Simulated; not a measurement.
## Electronic structure of BW2S4 (slab) in real space

Input

```
crystal:
  lattice:
    - [3.1572031357, 0.0, 0.0]
    - [-1.5786015678, 2.7342181204, 0.0]
    - [0.0, 0.0, 28.1845726501]
  atoms:
    - { symbol: S, position: [0.3333333333, 0.6666666667, 0.3015834267] }
    - { symbol: W, position: [0.6666666667, 0.3333333333, 0.3574026073] }
    - { symbol: S, position: [0.3333333333, 0.6666666667, 0.4131787546] }
    - { symbol: S, position: [0.0, 0.0, 0.5171418552] }
    - { symbol: W, position: [0.3333333333, 0.6666666667, 0.5729969008] }
    - { symbol: S, position: [0.0, 0.0, 0.6289771281] }
    - { symbol: B, position: [0.0, 0.0, 0.7444474943], spin: 1.0 }
basis:
  ecutwfc: 420
kpoints:
  mp_grid: { grid: [9, 9, 1] }
hamiltonian:
  xc: pbe
  dispersion: d3bj
scf:
  occupations: { method: gaussian, width: 0.05 }
output:
  forces: true
  stress: true
  eigenvalues: true
  populations: true
  write_density: true
  write_potential: true
  elf: true
  volumetric_format: npy
magnetization:
  spin_polarized: true
efield:
  axis: 3
  dipole_correction: true
  ramp_width: 0.04
```

Launched as:

```sh
dft run input.yaml --threads 2 --pin off --max-ram 5120MiB --backend cpu --events-out ev --progress --plain --runs-dir out
```

Spin-polarised.

Method: DFT PBE+D3(BJ), scalar-relativistic, plane waves, PAW.

Core electrons are frozen (PAW), and the valence fields are smoothed inside the atomic spheres.

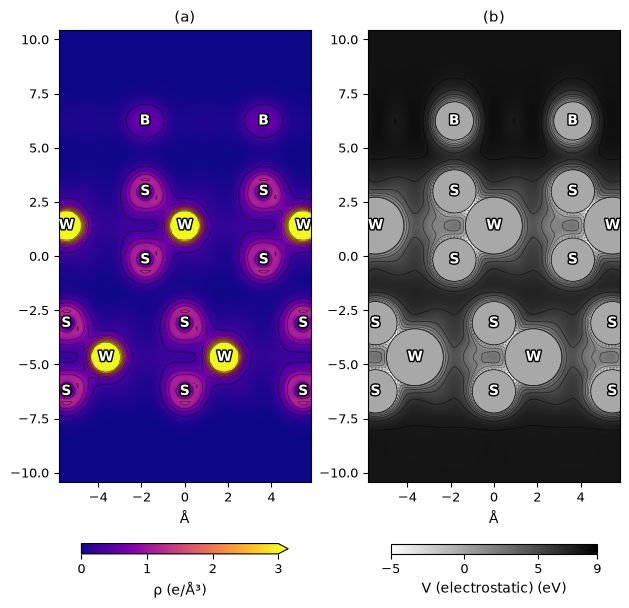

Figure 1. (a) valence charge density (pseudo); (b) electrostatic potential (local pseudopotential plus Hartree) felt by an electron on the (110) plane of the calculation cell, a cut from vacuum to vacuum. Grey discs cover the atomic cores in the potential map.

### Describe what can be read from this map.

The plane passes through S, W and B nuclei. W–S (2.41 Å): the density is about 0.63 e/Å³ at the midpoint. B–S (3.25 Å): ρ at the midpoint is about 0.08 e/Å³, with its minimum of 0.07 e/Å³ about 1.5 Å from B. The density dies away to nearly zero in the vacuum. Outside the cores the potential energy rises away from the atoms and is highest in the vacuum; its zero is arbitrary.

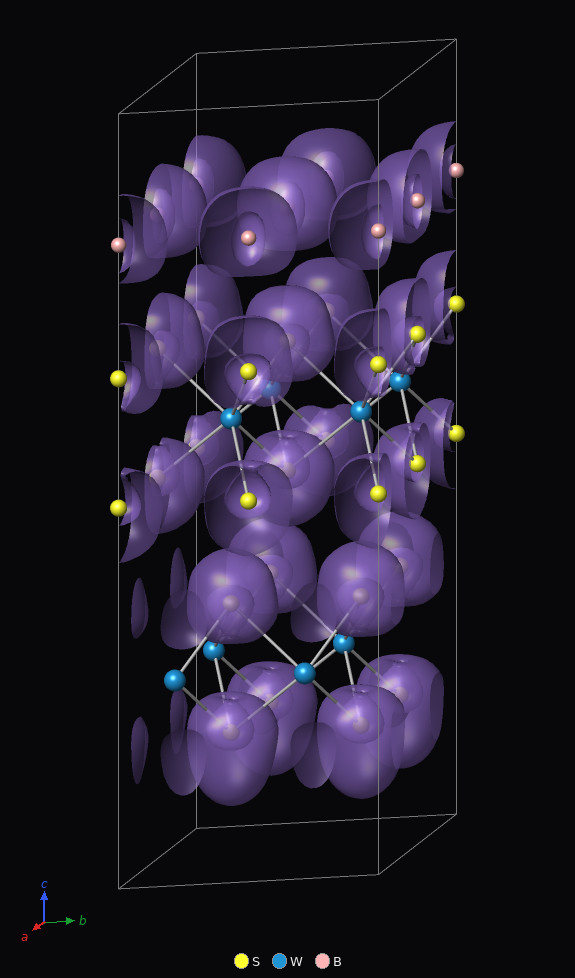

Figure 2. Isosurface of the electron localisation function at 0.7 (purple), seen slightly off an axis. Core shells and regions of very low density are left out. Sticks mark near contacts.

### Identify the bonds, lone pairs and shells in this picture.

At this value the surface marks out one region wrapped around B (its valence shell) and four regions wrapped around S (the valence shell of each), counted in one cell of 7 atoms. Counts are for one cell; the picture repeats the cell along the surface. Profiles from the grid: W–S (2.41 Å): the ELF peaks at about 0.85 in the valence shell of S, 0.8 Å from its nucleus, and is about 0.50 at the midpoint. B–B (3.16 Å): the ELF is about 0.30 at the midpoint (no localised pair shows between them).

### Does the calculation give a band gap?

It is metallic or semimetallic at this level of theory: no gap opens.

Timing: the PBE+D3(BJ) single point behind this (7 atoms in its input) took 12 s of wall time on 2 threads of Intel Xeon 6975P-C (Granite Rapids), with a peak memory of 0.64 GiB. The host was shared with other jobs. The program was a development build.
